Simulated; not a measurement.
**Formation energy and levels of the substitutional impurity N_S in SrAl2S4 (Cccm)**

Wanted: the transition levels of a substitutional impurity in SrAl2S4 (Cccm), from a cell of 56 host atoms with 1 S taken out and 1 N put in.

Method: place-levels on PBEsol runs: charge-transition levels and formation energies with image-charge correction and potential alignment at the atomic sites.

## Step 1: Set-up

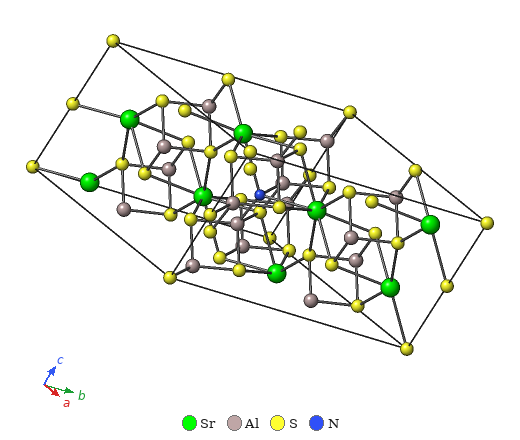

Start, viewed slightly off an axis; strontium green, aluminium light grey, sulfur yellow, nitrogen blue. Bonds to atoms that aren't drawn are left out. Some periodic images of atoms are drawn too.

The cell holds 56 atoms: 8 Sr, 16 Al, 31 S and 1 N. Its edges and angles: a = 14.695 Å, b = 11.978 Å, c = 11.937 Å, α = 75.8°, β = 52.2°, γ = 52.0°. It derives from SrAl2S4 (space group Cccm). Nearest the centre at fractional (0.324, 0.676, 0.591): N26 at 0.00 Å, Al13 at 2.25 Å, Al10 at 2.29 Å, Sr6 at 3.07 Å, Sr2 at 3.07 Å, S30 at 3.27 Å, S29 at 3.42 Å, S31 at 3.63 Å.

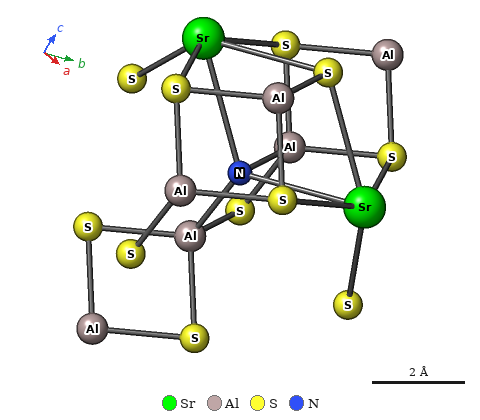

The atoms within 5 Å of the centre.

Known beforehand: the electronic dielectric constant, (5.15, 4.65, 4.64), and the static one, (9.32, 8.46, 7.92), computed on the host (DFPT, PBEsol).

The cell's shortest repeat is 11.8 Å.

## Step 2: What was run first

Levels follow from differences of total energies between charge states, each relaxed by itself.

Each atom starts 0.05 Å or so off its site in a random direction: a symmetric start keeps its symmetry, and would miss off-centre moves and Jahn–Teller distortions. Forces are taken at one point at (¼, ¼, ¼). The cell holds 1 electron more than the neutral one, with a uniform background that keeps it neutral on the whole.

One state's input; the others differ in charge, spin, start and seed, and in occupations where the table says so.

Input file qm1.relax/input.yaml:

```yaml
crystal:
  lattice:
    - [0.0, 10.36681714, 10.41477439]
    - [5.91708564, 0.0, 10.41477439]
    - [5.91708564, 10.36681714, 0.0]
  atoms:
    - { symbol: Sr, position: [0.375, 0.875, 0.125] }
    - { symbol: Sr, position: [0.375, 0.875, 0.625] }
[... 3 atom lines left out ...]
    - { symbol: Sr, position: [0.125, 0.625, 0.875] }
[... 3 atom lines left out ...]
    - { symbol: Al, position: [0.11860939, 0.88139061, 0.61981368] }
    - { symbol: Al, position: [0.61860939, 0.38139061, 0.11981368] }
    - { symbol: Al, position: [0.61860939, 0.38139061, 0.61981368] }
    - { symbol: Al, position: [0.38139061, 0.61860939, 0.38018632] }
    - { symbol: Al, position: [0.38139061, 0.61860939, 0.88018632] }
[... 1 atom line left out ...]
    - { symbol: Al, position: [0.88139061, 0.11860939, 0.88018632] }
[... 9 atom lines left out ...]
    - { symbol: S, position: [0.32363615, 0.67636385, 0.59106717] }
[... 2 atom lines left out ...]
    - { symbol: S, position: [0.17636385, 0.82363615, 0.40893283] }
    - { symbol: S, position: [0.17636385, 0.82363615, 0.90893283] }
    - { symbol: S, position: [0.67636385, 0.32363615, 0.40893283] }
[... 9 atom lines left out ...]
    - { symbol: S, position: [0.41743096, 0.91743096, 0.33256904] }
[... 4 atom lines left out ...]
    - { symbol: S, position: [0.08256904, 0.08256904, 0.66743096] }
    - { symbol: S, position: [0.58256904, 0.58256904, 0.16743096] }
    - { symbol: S, position: [0.58256904, 0.58256904, 0.66743096] }
[... 1 atom line left out ...]
    - { symbol: S, position: [0.08256904, 0.58256904, 0.66743096] }
[... 2 atom lines left out ...]
    - { symbol: S, position: [0.41743096, 0.41743096, 0.33256904] }
    - { symbol: S, position: [0.41743096, 0.41743096, 0.83256904] }
[... 1 atom line left out ...]
    - { symbol: S, position: [0.91743096, 0.91743096, 0.83256904] }
  supercell: [1, 1, 1]
  defects: [{ substitution: { at: 25, symbol: "N" } }]
total_charge: -1
basis:
  ecutwfc: 420
  xc_grid: 2
hamiltonian:
  xc: pbesol
kpoints:
  mp_grid: { grid: [1, 1, 1], shift: [0.25, 0.25, 0.25] }
scf:
  occupations: { method: fixed }
  max_iter: 100
output:
  forces: true
  charged_corrections: { epsilon: [5.15, 4.65, 4.64], static_epsilon: [9.32, 8.46, 7.92] }
relax:
  f_tol: 0.02
  max_steps: 80
  random_displacement: { amplitude: 0.05, seed: 4461 }
checkpoint:
  write: "../qm1.relax.run"
  compress: false
  write_wavefunctions: true
  write_every: 100000
```

Started as:

```bash
> dft run input.yaml --threads 2 --pin off --max-ram 3768MiB --backend cpu --events-out ev --progress --plain --runs-dir out
```

The run of this state that the levels use, under PBEsol:

Input file qm1.point/input.yaml:

```yaml
crystal:
  checkpoint: "../qm1.relax.run"
  host: checkpoint
total_charge: -1
basis:
  ecutwfc: 420
  xc_grid: 2
hamiltonian:
  xc: pbesol
kpoints:
  mp_grid: { grid: [1, 1, 1], shift: [0.25, 0.25, 0.25] }
scf:
  occupations: { method: fixed }
  max_iter: 100
output:
  forces: true
  eigenvalues: true
  charged_corrections:
    epsilon: [5.15, 4.65, 4.64]
    static_epsilon: [9.32, 8.46, 7.92]
    defect_position: [0.322457, 0.677543, 0.588355]
  eigenstates: { localisation: true }
  populations: true
  band_densities: [{ bands: [v1, v1] }, { bands: [c1, c1] }]
  write_density: true
  write_potential: true
  volumetric_format: npy
  elf: true
checkpoint:
  read: "../qm1.relax.run"
  write: "../qm1.point.run"
  compress: false
  write_wavefunctions: false
  write_every: 100000
```

Relaxations under PBEsol at one point at (¼, ¼, ¼); times on 2 threads of Arm Neoverse V2, shared host:

```
charge  moment (μB)  occupations    outcome  steps  largest displacement against the far atoms (Å)     time
    −1            0        fixed  converged      9                                            0.52  3.1 min
     0            1        fixed  converged     10                                            0.50   11 min
```

Single points under PBEsol at one point at (¼, ¼, ¼); times on 2 threads of Arm Neoverse V2, shared host:

```
charge  moment (μB)  occupations    outcome  time
    −1            0        fixed  converged  27 s
     0            1        fixed  converged  71 s
```

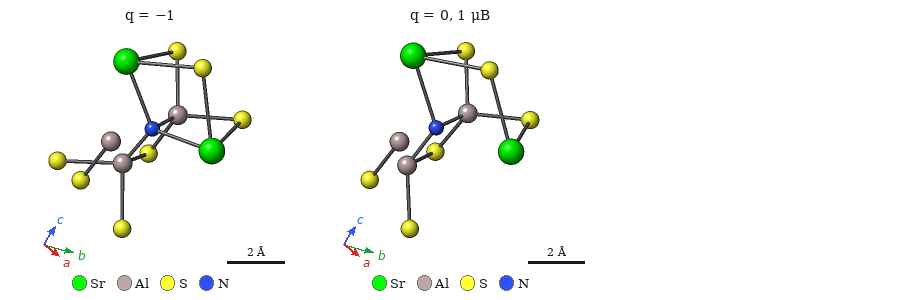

The structures near the centre after relaxation with PBEsol, by charge.

Distances (Å) from N26 to the nearest atoms after relaxation with PBEsol:

```
charge  moment (μB)       1.       2.       3.       4.       5.      6.
    −1            0  Al 1.83  Al 1.84  Sr 2.62  Sr 2.62   S 3.14  S 3.34
     0            1  Al 1.83  Al 1.85  Sr 2.79   S 2.87  Sr 3.25  S 3.41
```

## Step 3: Levels against the band edges, PBEsol

A charged cell interacts with its images and the background, and its potential has another zero than the host's. place-levels removes the first by a point-charge model, screened by the static dielectric constant since the ions have relaxed around the charge, and the second by comparing potentials at atoms far from the defect.

The host is a run of the defect-free crystal in the same cutoffs, grids and k-points, so that basis and sampling errors cancel in part in the differences. The host is run in a cell of 28 atoms on a matching mesh. Its band edges are searched through the zone by a band path, so the gap is smaller than, or equal to, that on the mesh. Chemical potentials are energies per atom of S (S12 rings, Pnnm, not the stable S8 form) and N (N2 molecule), run with the same functional and cutoff.

Input file levels.point.yaml:

```yaml
host:
  run: host.point.run
states: [qm1.point.run, q0_M1.point.run]
geometry_from:
  qm1.point.run: qm1.relax.run
  q0_M1.point.run: q0_M1.relax.run
  host.point.run: host.relax.run
chemical_potentials:
  S:
    energy: -884.879081
    dataset: "<sha256 of the dataset>"
  "N":
    energy: -378.471758
    dataset: "<sha256 of the dataset>"
```

Started as:

```bash
> dft place-levels levels.point.yaml -- --threads 2 --pin off --max-ram 3768MiB
```

Numbers of over 12 decimals in the logs are rounded to 6 here.

Output:

```text
(0/-1) 0.602 eV above the valence edge, 3.197 eV under the conduction edge
formation energy of charge 0: +3.072 eV with the Fermi level at the valence edge
formation energy of charge -1: +3.674 eV with the Fermi level at the valence edge
  edges by pbesol, gap 3.799 eV; the host is sampled to repeats of 11.94 Å
  the defect's cells are sampled to repeats of 11.94 Å, like sampling
  charge 0: +0.000 eV for its dipole among its images, +0.000 omitted
  charge -1: -64215.1911 eV with its correction of +0.286 eV, at epsilon [9.32, 8.46, 7.92], aligned at sites: -0.0629 eV, mean over 18 atomic sites at or beyond 5.92 Å from the host's site at [0.3239, 0.6760, 0.5909] by the defect at [0.3225, 0.6775, [...]
  of states[1] (q0_M1.point.run): its displacements don't fall off away from the defect: farther atoms stand 0.04 Å off the host's places. [...]
  of states[0] (qm1.point.run): how wide its charge is, is not read beside other atoms or cores, and a band state would take no correction. [...]
```

Run time: 0.12 s. Hardware: 2 threads of Arm Neoverse V2, shared host.

Levels between the charges placed, in eV above the valence top:

```
        gap (eV)  (0/−1)
PBEsol      3.80    0.60
```

Corrections by state:

```
charge  moment (μB)  image terms and alignment (eV)  band filling (eV)                               ε used  over the lowest of its charge, as the program ranks them, band filling apart (eV)
     0          1.0                           0.000                  -                                    -                                                                              0.000
    −1          0.0                           0.286                  -  principal values (7.92, 8.46, 9.32)                                                                              0.000
```

From the program's caveats on the states, each cut to its opening words:

- charge 0 (1 μB): its displacements don't fall off away from the defect: farther atoms stand 0.04 Å off the host's places
- charge −1: how wide its charge is, is not read beside other atoms or cores, and a band state would take no correction
- charge −1: its displacements don't fall off away from the defect: farther atoms stand 0.081 Å off the host's places

Chemical potentials of the elements' reference phases, run alike. Formation energies (elemental references), with the Fermi level at the valence top and at the conduction bottom (gap 3.80 eV):

```
charge  at valence top (eV)  at conduction bottom (eV)  correction included (eV)
     0                 3.07                       3.07                      0.00
    −1                 3.67                      -0.13                      0.29
```

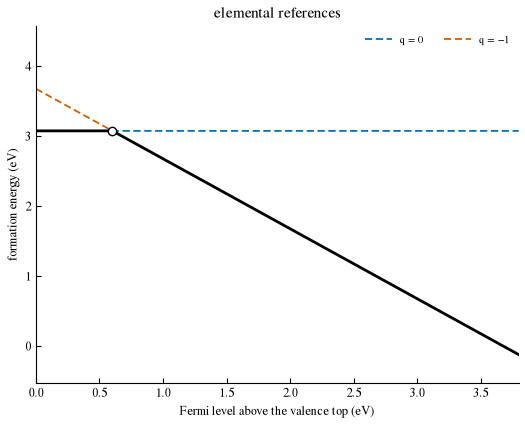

Formation energy against Fermi level; the thick line follows the lowest charge state and circles mark the transition levels.

Charge transition levels, in eV, zero at the valence-band top of the host:

```
     conduction bottom  valence top
N_S               3.80         0.00
```

```
      level  energy (eV)
N_S  (0/−1)         0.60
```

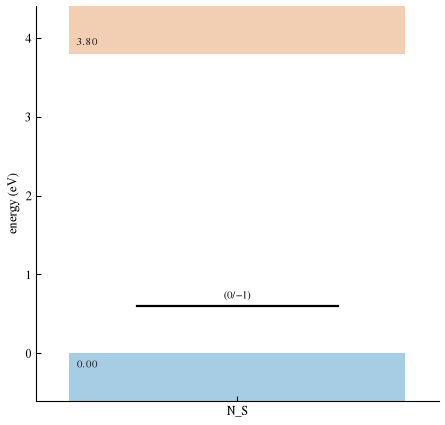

Charge transition levels. Shaded: valence and conduction bands.

## Step 4: Another choice

In this try the input is made faulty on purpose, to show what that does.

Another version of the file is tried.

levels.try0.yaml is levels.point.yaml with these lines changed:

```diff
-  S:
-    energy: -884.879081
-    dataset: "<sha256 of the dataset>"
-  "N":
-    energy: -378.471758
-    dataset: "<sha256 of the dataset>"
+  S: -884.879081
+  "N": -378.471758
```

Started as:

```bash
> dft place-levels levels.try0.yaml -- --threads 2 --pin off --max-ram 3768MiB
```

Output:

```text
Error: YAML parse error: error: line 9 column 3: chemical_potentials.N: expected a mapping of `energy` and `dataset` (the content sha256 that the runs behind the energy print of the element's pseudopotential file), got a number
  --> <input>:9:3
   |
 7 |   host.point.run: host.relax.run
 8 | chemical_potentials:
 9 |   S: -884.879081
   |   ^ chemical_potentials.N: expected a mapping of `energy` and `dataset` (the content sha256 that the runs behind the energy print of the element's pseudopotential file), got a number
10 |   "N": -378.471758
   |
```

Elapsed: 0.01 s, on 2 threads of Arm Neoverse V2, shared host.

The change: chemical potentials as bare numbers.

The command refused this file.

## Step 5: Outcome

```yaml
gap_of_the_host: 3.80 eV (PBEsol)
level_0_minus_1: 0.60 eV above the valence top
lowest_of_the_charges_placed_just_above_the_valence_top_0p02_ev: 0
lowest_of_the_charges_placed_just_below_the_conduction_bottom_0p02_ev: −1
lowest_formation_energy_at_mid_gap_of_the_charges_run_elemental_references: 1.77 eV
```

Of the charges placed (−1 and 0), the lowest changes at 0.60 eV (0/−1) above the valence top, in a gap of 3.80 eV. Charges above 0 and below −1 were not placed, so these runs say nothing of levels that involve them. States placed: 0 at 1 μB; −1 at 0 μB. Other spin states or structures, where not listed, weren't placed. N is taken at its element; compounds, which aren't counted here, bound the chemical potentials and would shift these formation energies. Limits: one k-point off the zone centre stands for the whole zone; PBEsol makes the gap too small and tends to spread out bound carriers; where a gas molecule sets a chemical potential or the host's formation energy, its binding is uncorrected.

[Logs are printed without paths, hosts, clocks, repeated set-up lines and the standing remarks that a program may print on its own settings, such as how far it seeks lower states.]

[Hosts, paths, dates, database ids (printed as entryN), source tags and the programs' standing remarks are cut or masked in the printed files.]

[Where a table of states has a column of steps, it counts the stored structures, which are thinned; the runs took as many ionic steps or more.]

[A defect's name tells the site on which it was built; relaxed atoms can leave that site.]

[For some hosts the program warned that the k-mesh of the response run may be too coarse for force constants and the static dielectric constant; such warnings are not shown here.]
